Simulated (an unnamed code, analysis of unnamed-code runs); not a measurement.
**N_O (0) in a 80-atom cell of Al2O3 (R-3c)**

How does the lattice of Al2O3 (R-3c) respond to N_O at charge 0, and which states lie at the filling edge? The model is a cell of 80 host atoms with 1 O taken out and 1 N put in.

Method: plane-wave PAW DFT, PBE; relaxation and single points of a defect supercell, in the unnamed code.

### 1. Starting point

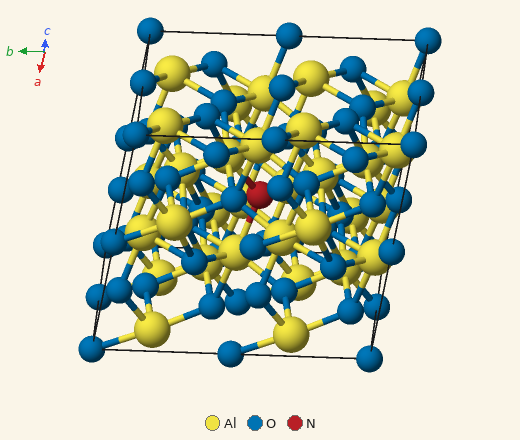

The starting structure, seen from a free direction (aluminium yellow, oxygen blue, nitrogen red). Bonds to atoms that aren't drawn are left out. Some periodic images of atoms are drawn too.

The cell holds 80 atoms: 32 Al, 47 O and 1 N. Cell: a = 10.361 Å, b = 10.361 Å, c = 10.361 Å, α = 55.3°, β = 55.3°, γ = 55.3°. It derives from Al2O3 (space group R-3c). Nearest the centre at fractional (0.625, 0.278, 0.472): N49 at 0.00 Å, Al2 at 1.87 Å, Al41 at 1.87 Å, Al53 at 1.99 Å, Al54 at 1.99 Å, O16 at 2.55 Å, O80 at 2.55 Å, O18 at 2.65 Å.

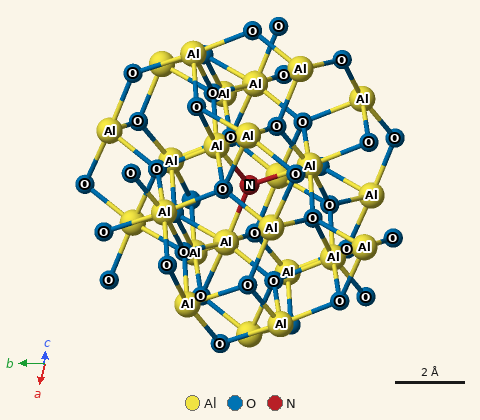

The atoms within 5 Å of the centre.

The host's dielectric constants go in as inputs: (3.29, 3.29, 3.26) for the electrons alone, (9.66, 9.66, 11.75) with the ions, from a response run on this crystal (DFPT, PBEsol) at that run's own cell.

The cell's shortest repeat is 9.6 Å.

The total moment is held at 1 μB.

### 2. Relaxation, PBE

Each atom starts 0.05 Å or so off its site in a random direction: a symmetric start keeps its symmetry, and would miss off-centre moves and Jahn–Teller distortions. Forces are taken at the zone centre alone. The electron count is odd, so at least one spin is unpaired; this run locks the moment at 1 μB.

The input, q0_M1.relax_smeared/input.yaml:

```yaml
crystal:
  lattice:
    - [4.80788353, 2.77583285, 8.7484142]
    - [-4.80788353, 2.77583285, 8.7484142]
    - [0.0, -5.5516657, 8.7484142]
  atoms:
    - { symbol: Al, position: [0.32394385, 0.32394385, 0.32394385] }
    - { symbol: Al, position: [0.42605615, 0.42605615, 0.42605615] }
    - { symbol: Al, position: [0.07394385, 0.07394385, 0.07394385] }
    - { symbol: Al, position: [0.17605615, 0.17605615, 0.17605615] }
    - { symbol: O, position: [0.22192543, 0.02807457, 0.375] }
    - { symbol: O, position: [0.47192543, 0.125, 0.27807457] }
    - { symbol: O, position: [0.02807457, 0.375, 0.22192543] }
    - { symbol: O, position: [0.375, 0.22192543, 0.02807457] }
    - { symbol: O, position: [0.125, 0.27807457, 0.47192543] }
    - { symbol: O, position: [0.27807457, 0.47192543, 0.125] }
    - { symbol: Al, position: [0.32394385, 0.32394385, 0.82394385] }
    - { symbol: Al, position: [0.42605615, 0.42605615, 0.92605615] }
    - { symbol: Al, position: [0.07394385, 0.07394385, 0.57394385] }
    - { symbol: Al, position: [0.17605615, 0.17605615, 0.67605615] }
    - { symbol: O, position: [0.22192543, 0.02807457, 0.875] }
    - { symbol: O, position: [0.47192543, 0.125, 0.77807457] }
    - { symbol: O, position: [0.02807457, 0.375, 0.72192543] }
    - { symbol: O, position: [0.375, 0.22192543, 0.52807457] }
    - { symbol: O, position: [0.125, 0.27807457, 0.97192543] }
    - { symbol: O, position: [0.27807457, 0.47192543, 0.625] }
    - { symbol: Al, position: [0.32394385, 0.82394385, 0.32394385] }
    - { symbol: Al, position: [0.42605615, 0.92605615, 0.42605615] }
    - { symbol: Al, position: [0.07394385, 0.57394385, 0.07394385] }
    - { symbol: Al, position: [0.17605615, 0.67605615, 0.17605615] }
    - { symbol: O, position: [0.22192543, 0.52807457, 0.375] }
    - { symbol: O, position: [0.47192543, 0.625, 0.27807457] }
    - { symbol: O, position: [0.02807457, 0.875, 0.22192543] }
    - { symbol: O, position: [0.375, 0.72192543, 0.02807457] }
    - { symbol: O, position: [0.125, 0.77807457, 0.47192543] }
    - { symbol: O, position: [0.27807457, 0.97192543, 0.125] }
    - { symbol: Al, position: [0.32394385, 0.82394385, 0.82394385] }
    - { symbol: Al, position: [0.42605615, 0.92605615, 0.92605615] }
    - { symbol: Al, position: [0.07394385, 0.57394385, 0.57394385] }
    - { symbol: Al, position: [0.17605615, 0.67605615, 0.67605615] }
    - { symbol: O, position: [0.22192543, 0.52807457, 0.875] }
    - { symbol: O, position: [0.47192543, 0.625, 0.77807457] }
    - { symbol: O, position: [0.02807457, 0.875, 0.72192543] }
    - { symbol: O, position: [0.375, 0.72192543, 0.52807457] }
    - { symbol: O, position: [0.125, 0.77807457, 0.97192543] }
    - { symbol: O, position: [0.27807457, 0.97192543, 0.625] }
    - { symbol: Al, position: [0.82394385, 0.32394385, 0.32394385] }
    - { symbol: Al, position: [0.92605615, 0.42605615, 0.42605615] }
    - { symbol: Al, position: [0.57394385, 0.07394385, 0.07394385] }
    - { symbol: Al, position: [0.67605615, 0.17605615, 0.17605615] }
    - { symbol: O, position: [0.72192543, 0.02807457, 0.375] }
    - { symbol: O, position: [0.97192543, 0.125, 0.27807457] }
    - { symbol: O, position: [0.52807457, 0.375, 0.22192543] }
    - { symbol: O, position: [0.875, 0.22192543, 0.02807457] }
    - { symbol: "N", position: [0.625, 0.27807457, 0.47192543] }
    - { symbol: O, position: [0.77807457, 0.47192543, 0.125] }
    - { symbol: Al, position: [0.82394385, 0.32394385, 0.82394385] }
    - { symbol: Al, position: [0.92605615, 0.42605615, 0.92605615] }
    - { symbol: Al, position: [0.57394385, 0.07394385, 0.57394385] }
    - { symbol: Al, position: [0.67605615, 0.17605615, 0.67605615] }
    - { symbol: O, position: [0.72192543, 0.02807457, 0.875] }
    - { symbol: O, position: [0.97192543, 0.125, 0.77807457] }
    - { symbol: O, position: [0.52807457, 0.375, 0.72192543] }
    - { symbol: O, position: [0.875, 0.22192543, 0.52807457] }
    - { symbol: O, position: [0.625, 0.27807457, 0.97192543] }
    - { symbol: O, position: [0.77807457, 0.47192543, 0.625] }
    - { symbol: Al, position: [0.82394385, 0.82394385, 0.32394385] }
    - { symbol: Al, position: [0.92605615, 0.92605615, 0.42605615] }
    - { symbol: Al, position: [0.57394385, 0.57394385, 0.07394385] }
    - { symbol: Al, position: [0.67605615, 0.67605615, 0.17605615] }
    - { symbol: O, position: [0.72192543, 0.52807457, 0.375] }
    - { symbol: O, position: [0.97192543, 0.625, 0.27807457] }
    - { symbol: O, position: [0.52807457, 0.875, 0.22192543] }
    - { symbol: O, position: [0.875, 0.72192543, 0.02807457] }
    - { symbol: O, position: [0.625, 0.77807457, 0.47192543] }
    - { symbol: O, position: [0.77807457, 0.97192543, 0.125] }
    - { symbol: Al, position: [0.82394385, 0.82394385, 0.82394385] }
    - { symbol: Al, position: [0.92605615, 0.92605615, 0.92605615] }
    - { symbol: Al, position: [0.57394385, 0.57394385, 0.57394385] }
    - { symbol: Al, position: [0.67605615, 0.67605615, 0.67605615] }
    - { symbol: O, position: [0.72192543, 0.52807457, 0.875] }
    - { symbol: O, position: [0.97192543, 0.625, 0.77807457] }
    - { symbol: O, position: [0.52807457, 0.875, 0.72192543] }
    - { symbol: O, position: [0.875, 0.72192543, 0.52807457] }
    - { symbol: O, position: [0.625, 0.77807457, 0.97192543] }
    - { symbol: O, position: [0.77807457, 0.97192543, 0.625] }
  host:
    repeats: [2, 2, 2]
    atoms:
      - { symbol: Al, position: [0.64788771, 0.64788771, 0.64788771] }
      - { symbol: Al, position: [0.85211229, 0.85211229, 0.85211229] }
      # ... 8 more atoms of the perfect host
basis:
  ecutwfc: 420
  xc_grid: 2
hamiltonian:
  xc: pbe
  pseudopotentials: { kind: paw, paw: { folder: soft_1 } }
kpoints:
  mp_grid: { grid: [1, 1, 1] }
magnetization:
  spin_polarized: true
  initial_magnetization: 1
  spin_locking: { lock_magnetization: hard }
scf:
  occupations: { method: fermi_dirac, width: 0.01 }
  max_iter: 100
output:
  forces: true
  charged_corrections:
    epsilon: [3.29, 3.29, 3.26]
    static_epsilon: [9.66, 9.66, 11.75]
    defect_position: [0.625, 0.278075, 0.471925]
relax:
  f_tol: 0.01
  max_steps: 80
  random_displacement: { amplitude: 0.05, seed: 6536 }
checkpoint:
  write: "../q0_M1.relax_smeared.run"
  compress: false
  write_wavefunctions: true
  write_every: 100000
```

Started as:

```bash
dft run input.yaml --threads 4 --pin off --max-ram 11304MiB --backend cpu --events-out ev --progress --plain --runs-dir out
```

Numbers of over 12 decimals in the logs are rounded to 6 here.

Output:

```text
[... repeated set-up lines and file paths are left out, and long positions are rounded to six places ...]
Engine: dft, aarch64-unknown-linux-gnu
Pseudopotentials: kind: paw
Pseudopotential: Al, paw, valence charge 3, recommended cutoff 420 eV (normal), soft_1/Al.paw
Pseudopotential: O, paw, valence charge 6, recommended cutoff 420 eV (normal), soft_1/O.paw
Pseudopotential: N, paw, valence charge 5, recommended cutoff 420 eV (normal), soft_1/N.paw
Functional definition: PBE
  parameter kappa = 0.804
  parameter beta = 0.066725
  exchange = pbe_x(kappa = kappa, mu = beta*pi^2/3)
  correlation = pbe_c(beta = beta)
Crystal: 80 atoms, lattice volume = 700.532 Å³
Basis set: ecut = 420 eV, 13721 PW (Γ), exchange–correlation on 144×144×144 points (8 copies of the dense FFT grid, shifted against one another)
Bands: 272, of which v1, the nominal top of the filled ones, is band 192 counted from 1 (191 counted from 0)
Symmetry: 1 space group operations
k-points: 1
Non-local potential: Al, projectors of the file, l = 0: 2, l = 1: 2, l = 2: 1
Non-local potential: O, projectors of the file, l = 0: 2, l = 1: 2, l = 2: 1
Non-local potential: N, projectors of the file, l = 0: 2, l = 1: 2, l = 2: 1
PAW form: soft (Blöchl's): semilocal exchange-correlation on the pseudo side does not see the compensation charge
PAW one-centre angular grid: Al, 110 points (default); XC on 64 Gauss nodes
PAW one-centre angular grid: O, 110 points (default); XC on 64 Gauss nodes
PAW one-centre angular grid: N, 110 points (default); XC on 64 Gauss nodes
Initial density: superposition of atomic densities (chi_scale 0.1, normalization cell, long waves kept (reshape's long-wave potential 0.26 eV rms))
Starting moments: Σ|m| = 1 μB on 80 of 80 sites
Initial wavefunctions: pseudopotential atomic-orbital guess
Functional: x = pbe(κ = 0.804, μ = 0.219515), c = pbe(β = 0.066725)
SCF iter   1: F=—  HF=-44399.807509 eV  |F-HF|=—  |Δ(HF+E_count)|=         —  Δρ=6.53e-2 (↑6.53e-2 ↓6.44e-2)  dr2=1.23e2  dr2_m=1.10e-1  M=1.000 μB ∫|m|=1.008 μB  β_m=0.30  ethr=3.10e-3  ⟨swp⟩=6.0  Hψ=2304  notcnv=0  defer=90
preconditioner: auto → Resta (q_TF=auto, 2.467 Å⁻¹)  ε∞=3.3  [insulator: Δε(μ)=0.044 eV  Ē_g=17.957 eV  σ=0.010 eV  W_gap=0.80  n_scr=174 (ndim 8)  ℏωp=27.5 eV  f_vac=0.000  D(μ)=19.54/eV (n_scr^D=132)  ε∞_Penn≈3.3]
spin=Collinear: Resta preconditioning applied to the charge; magnetization (m = ρ↑ − ρ↓) channel mixes plain (no charge-response kernel on spin).
SCF iter   2: F=—  HF=-44374.489258 eV  |F-HF|=—  |Δ(HF+E_count)|=    2.53e1  Δρ=3.21e-2 (↑3.08e-2 ↓3.21e-2)  dr2=2.71e1  dr2_m=3.65e-1  M=1.000 μB ∫|m|=1.052 μB  β_m=0.41  ethr=3.10e-3  ⟨swp⟩=2.0  Hψ=994  notcnv=0  defer=148
SCF iter   3: F=—  HF=-44368.571115 eV  |F-HF|=—  |Δ(HF+E_count)|=    5.92e0  Δρ=1.47e-2 (↑1.47e-2 ↓1.45e-2)  dr2=3.29e0  dr2_m=7.68e-2  M=1.000 μB ∫|m|=1.062 μB  β_m=0.51  ethr=3.10e-3  ⟨swp⟩=3.0  Hψ=867  notcnv=0  defer=148
SCF iter   4: F=—  HF=-44368.346464 eV  |F-HF|=—  |Δ(HF+E_count)|=   2.25e-1  Δρ=6.71e-3 (↑5.86e-3 ↓6.71e-3)  dr2=6.07e-1  dr2_m=2.42e-2  M=1.000 μB ∫|m|=1.062 μB  β_m=0.59  ethr=8.59e-4  ⟨swp⟩=2.0  Hψ=813  notcnv=0  defer=148
SCF iter   5: F=—  HF=-44368.413955 eV  |F-HF|=—  |Δ(HF+E_count)|=   6.75e-2  Δρ=1.33e-3 (↑9.67e-4 ↓1.33e-3)  dr2=2.96e-2  dr2_m=1.65e-3  M=1.000 μB ∫|m|=1.074 μB  β_m=0.68  ethr=1.58e-4  ⟨swp⟩=2.5  Hψ=814  notcnv=0  defer=148
SCF iter   6: F=—  HF=-44368.421695 eV  |F-HF|=—  |Δ(HF+E_count)|=   7.74e-3  Δρ=5.28e-4 (↑3.61e-4 ↓5.28e-4)  dr2=4.47e-3  dr2_m=3.50e-4  M=1.000 μB ∫|m|=1.075 μB  β_m=0.74  ethr=7.72e-6  ⟨swp⟩=3.0  Hψ=708  notcnv=0  defer=148
SCF iter   7: F=—  HF=-44368.423299 eV  |F-HF|=—  |Δ(HF+E_count)|=   1.60e-3  Δρ=2.17e-4 (↑1.97e-4 ↓2.17e-4)  dr2=9.00e-4  dr2_m=4.47e-5  M=1.000 μB ∫|m|=1.076 μB  β_m=0.73  ethr=1.17e-6  ⟨swp⟩=2.5  Hψ=723  notcnv=0  defer=148
SCF iter   8: F=—  HF=-44368.424032 eV  |F-HF|=—  |Δ(HF+E_count)|=   7.33e-4  Δρ=4.90e-5 (↑4.15e-5 ↓4.90e-5)  dr2=4.75e-5  dr2_m=3.34e-6  M=1.000 μB ∫|m|=1.076 μB  β_m=0.86  ethr=2.35e-7  ⟨swp⟩=2.0  Hψ=838  notcnv=0  defer=149
SCF iter   9: F=—  HF=-44368.424054 eV  |F-HF|=—  |Δ(HF+E_count)|=   2.17e-5  Δρ=2.88e-5 (↑2.53e-5 ↓2.88e-5)  dr2=1.47e-5  dr2_m=2.06e-7  M=1.000 μB ∫|m|=1.076 μB  β_m=0.73  ethr=1.24e-8  ⟨swp⟩=2.0  Hψ=806  notcnv=0  defer=149
SCF iter  10: F=-44368.424051 eV  HF=-44368.424051 eV  |F-HF|=4.78e-8  |Δ(HF+E_count)|=   2.59e-6  Δρ=5.07e-6 (↑5.07e-6 ↓4.73e-6)  dr2=4.02e-7  dr2_m=1.44e-8  M=1.000 μB ∫|m|=1.076 μB  ethr=6.53e-10  ⟨swp⟩=2.0  Hψ=1695  notcnv=0
SCF 1 converged in 10 iterations: F = -44368.424051 eV  dr2 = 4.02e-7
  greatest PAW one-centre occupation: 0.859 electrons in one spin orbital (limit 2), on the O atom at site 44 (counted from 0), in its partial waves of l = 0
relax step   1: F+E_penalty+E_count = -44368.42405130 eV  Δ(F+E_penalty+E_count) = +0.000e0 eV  max|allowed force component| = 1.657e0 eV/Å  Δτ_max = 0.0000 Å  (10 SCF iters, dr2 threshold 2.50e-6 eV, accepted)
[... the SCF cycles and remarks between the steps are left out from here to the last step ...]
relax step   2: F+E_penalty+E_count = -44369.67417807 eV  Δ(F+E_penalty+E_count) = -1.250e0 eV  max|allowed force component| = 9.775e-1 eV/Å  Δτ_max = 0.0487 Å  (6 SCF iters, dr2 threshold 1.00e-4 eV, accepted)
relax step   3: F+E_penalty+E_count = -44370.35165866 eV  Δ(F+E_penalty+E_count) = -6.775e-1 eV  max|allowed force component| = 8.959e-2 eV/Å  Δτ_max = 0.0796 Å  (7 SCF iters, dr2 threshold 5.97e-5 eV, accepted)
relax step   4: F+E_penalty+E_count = -44370.35537521 eV  Δ(F+E_penalty+E_count) = -3.717e-3 eV  max|allowed force component| = 1.443e-2 eV/Å  Δτ_max = 0.0068 Å  (6 SCF iters, dr2 threshold 5.02e-7 eV, accepted)
SCF iter   1: F=—  HF=-44370.354933 eV  |F-HF|=—  |Δ(HF+E_count)|=         —  Δρ=6.56e-5 (↑5.04e-5 ↓6.56e-5)  dr2=7.02e-5  dr2_m=5.73e-6  M=1.000 μB ∫|m|=1.076 μB  β_m=0.30  ethr=1.83e-7  ⟨swp⟩=4.0  Hψ=1273  notcnv=0  defer=153
SCF iter   2: F=—  HF=-44370.355472 eV  |F-HF|=—  |Δ(HF+E_count)|=   5.38e-4  Δρ=4.68e-5 (↑3.55e-5 ↓4.68e-5)  dr2=3.42e-5  dr2_m=3.14e-6  M=1.000 μB ∫|m|=1.076 μB  β_m=0.64  ethr=1.83e-8  ⟨swp⟩=1.0  Hψ=626  notcnv=0  defer=153
SCF iter   3: F=—  HF=-44370.355467 eV  |F-HF|=—  |Δ(HF+E_count)|=   4.92e-6  Δρ=9.29e-6 (↑7.20e-6 ↓9.29e-6)  dr2=1.18e-6  dr2_m=9.28e-8  M=1.000 μB ∫|m|=1.076 μB  β_m=0.64  ethr=8.93e-9  ⟨swp⟩=2.0  Hψ=680  notcnv=0  defer=153
SCF iter   4: F=—  HF=-44370.355467 eV  |F-HF|=—  |Δ(HF+E_count)|=   7.77e-8  Δρ=3.65e-6 (↑2.60e-6 ↓3.65e-6)  dr2=1.44e-7  dr2_m=1.79e-8  M=1.000 μB ∫|m|=1.076 μB  β_m=0.77  ethr=3.09e-10  ⟨swp⟩=2.0  Hψ=690  notcnv=0  defer=153
SCF iter   5: F=-44370.355467 eV  HF=-44370.355467 eV  |F-HF|=8.51e-9  |Δ(HF+E_count)|=   1.56e-8  Δρ=1.18e-6 (↑8.17e-7 ↓1.18e-6)  dr2=1.68e-8  dr2_m=1.63e-9  M=1.000 μB ∫|m|=1.076 μB  ethr=2.61e-11  ⟨swp⟩=3.5  Hψ=1226  notcnv=0
SCF 5 converged in 5 iterations: F = -44370.355467 eV  dr2 = 1.68e-8
relax step   5: F+E_penalty+E_count = -44370.35546671 eV  Δ(F+E_penalty+E_count) = -9.150e-5 eV  max|allowed force component| = 6.456e-3 eV/Å  Δτ_max = 0.0015 Å  (5 SCF iters, accepted)
NSCF: frozen V_eff on 1 k-points
the band table was solved once a step of the walk had ended and its energy, with any forces and stress, was formed, with the checks that follow a solve (2644 applications of the Hamiltonian). They found nothing against the state; [...]
SCF converged after 5 iterations
Magnetization: 1.0000 μB (192.0000 up, 191.0000 down)
Absolute magnetization: 1.0778 μB (∫|ρ↑−ρ↓|, with the PAW one-centre terms)
Spin contamination: 0.0025 ħ² per cell (⟨S²⟩ above its minimum at these occupations)
Per-site moments (μB) at R_I (Å): [(4.454944849865471e-7, 0.768563), (-0.00081887, 0.774990), (-9.00323255863823e-6, 0.772461), [... 77 left out ...]
Free energy (F): -44370.355467 eV
Harris-Foulkes:  -44370.355467 eV  (|F-HF|=8.51e-9)
Internal energy: -44370.355467 eV  (E = F + TS)
E sigma→0 (E₀):  -44370.355467 eV
Fermi energy:    8.427587 (↑ 10.447138, ↓ 8.427587) eV
--- Per-component energies (eV) ---
  E_band       = 422.995315
  E_kinetic    = 9052.970562
  E_local      = -15780.537323  (includes V_loc(G=0)·N_el)
  E_nonlocal   = 2785.746888
  E_hartree    = 5991.905486
  E_xc         = -4714.221054
  E_vxc        = -5417.502955  (∫ρ·V_xc dr)
  E_paw        = -22822.699826  (= ΣΔE_a)
  E_vpaw       = -2201.532018  (= ΣTr[D̂ρ^β])
  E_aug_tail   = 0.038065  (compensation charges beyond the density's cutoff)
  E_ewald      = -18883.558266
  E_smearing   = -0.000000  (= −TS)
  E_closure    = 0.000000  (closes the sum)
  Σ components = -44370.355467   (vs F -44370.355467, Δ=0.00e0)
--- Forces (eV/Å), atoms counted from 1 ---
  atom   1  Al    -0.00050386     0.00012166     0.00017015
  atom   2  Al    -0.00264352    -0.00106761     0.00070818
  [... 13 atoms left out ...]
  atom  16  O      0.00050664    -0.00108099    -0.00007693
  [... 1 atom left out ...]
  atom  18  O     -0.00070994     0.00034478    -0.00130298
  [... 22 atoms left out ...]
  atom  41  Al    -0.00011238     0.00188616     0.00002872
  [... 7 atoms left out ...]
  atom  49  N      0.00176041    -0.00160103     0.00034275
  [... 3 atoms left out ...]
  atom  53  Al    -0.00095492     0.00098308    -0.00645667
  atom  54  Al     0.00009065    -0.00013689     0.00621005
  [... 3 atoms left out ...]
  atom  58  O      0.00026036     0.00085384     0.00117876
  [... 6 atoms left out ...]
  atom  65  O      0.00087024     0.00015797     0.00059838
  [... 14 atoms left out ...]
  atom  80  O      0.00146400    -0.00268170     0.00054949
  max |Σ_I F_I| component: 1.57e-5 eV/Å
--- Band table (eV) ---
  k-point 0 ↑: bands = ["-11.6444", "-10.7135", "-10.7009", "-10.5841", [... 264 left out ...] "20.1772", "20.1970", "20.2188", "20.3225"]
  k-point 0 ↓: bands = ["-11.6378", "-10.7069", "-10.6962", "-10.5817", [... 264 left out ...] "20.1915", "20.2098", "20.2390", "20.3416"]
--- Relaxed structure (5 steps of the walk, 5 accepted, 0 SCFs on fresh bases) ---
  F+E_penalty+E_count = -44370.35546671 eV   max|allowed force component| = 6.456e-3 eV/Å
  atoms:
    - { symbol: Al, position: [0.322911, 0.322586, 0.324752] }
    - { symbol: Al, position: [0.422466, 0.428797, 0.423170] }
    [... 13 atoms left out ...]
    - { symbol: O, position: [0.469971, 0.121541, 0.782592] }
    [... 1 atom left out ...]
    - { symbol: O, position: [0.371051, 0.220967, 0.529218] }
    [... 22 atoms left out ...]
    - { symbol: Al, position: [0.827007, 0.326833, 0.321223] }
    [... 7 atoms left out ...]
    - { symbol: N, position: [0.624726, 0.281601, 0.468433] }
    [... 3 atoms left out ...]
    - { symbol: Al, position: [0.567177, 0.075077, 0.580139] }
    - { symbol: Al, position: [0.682283, 0.169906, 0.674934] }
    [... 3 atoms left out ...]
    - { symbol: O, position: [0.878413, 0.220807, 0.529058] }
    [... 6 atoms left out ...]
    - { symbol: O, position: [0.722946, 0.529882, 0.374151] }
    [... 14 atoms left out ...]
    - { symbol: O, position: [0.779484, 0.967453, 0.628466] }
```

Elapsed: 59 s, on 4 threads of Arm Neoverse V1, shared host; peak memory 1.5 GiB; 3.7 min of CPU time.

Step by step:

| step | energy less that of the first step (eV) | largest force component (eV/Å) |
| --- | --- | --- |
| 1 | 0.0000 | 1.6565 |
| 2 | -1.2501 | 0.9775 |
| 3 | -1.9276 | 0.0896 |
| 4 | -1.9313 | 0.0144 |
| 5 | -1.9314 | 0.0065 |

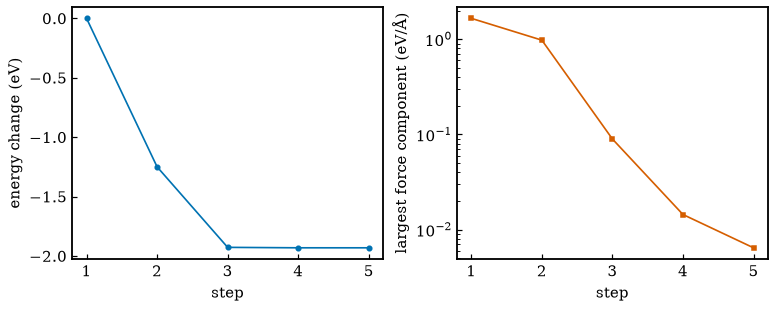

Energy and largest force along the relaxation.

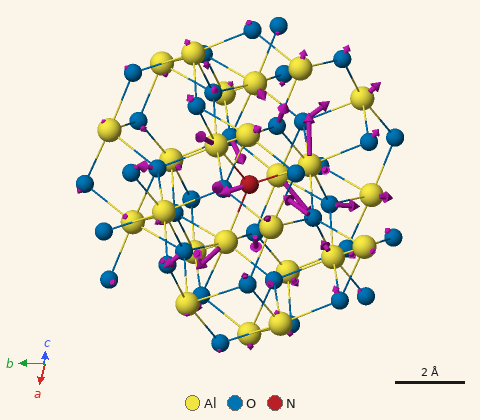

Displacements in the relaxation from the typed sites near the centre, exaggerated, the mean shift taken out; the longest in the cell stands for 0.06 Å.

The atoms that moved most (Å, from the sites as typed, ahead of the random displacement, the mean shift of all atoms taken out):

| atom | dx | dy | dz | length |
| --- | --- | --- | --- | --- |
| Al53 | -0.038 | -0.046 | 0.007 | 0.060 |
| Al54 | 0.059 | 0.010 | -0.007 | 0.060 |
| O45 | -0.036 | -0.008 | 0.041 | 0.055 |
| O57 | 0.025 | 0.027 | -0.041 | 0.055 |
| Al2 | -0.031 | 0.017 | -0.031 | 0.047 |
| Al41 | 0.000 | 0.035 | 0.030 | 0.047 |
| O58 | 0.021 | 0.005 | 0.031 | 0.038 |
| O18 | -0.015 | -0.016 | -0.031 | 0.038 |

The largest force component ends at 0.0065 eV/Å, within the tolerance of 0.01 eV/Å. The energy fell by 1.93 eV, counted from the randomly displaced start.

Neighbours of N49 at the end:

| atom | distance (Å) |
| --- | --- |
| Al2 | 1.898 |
| Al41 | 1.898 |
| Al54 | 2.030 |
| Al53 | 2.030 |
| O80 | 2.618 |
| O16 | 2.618 |
| O18 | 2.692 |
| O58 | 2.692 |
| O45 | 2.709 |
| O57 | 2.709 |

(Continued in part 2 of 2.)

[Logs are printed without paths, hosts, clocks, repeated set-up lines and the standing remarks that a program may print on its own settings, such as how far it seeks lower states.]

[Hosts, paths, dates, database ids (printed as entryN), source tags and the programs' standing remarks are cut or masked in the printed files.]

[A defect's name tells the site on which it was built; relaxed atoms can leave that site.]

[For some hosts the program warned that the k-mesh of the response run may be too coarse for force constants and the static dielectric constant; such warnings are not shown here.]
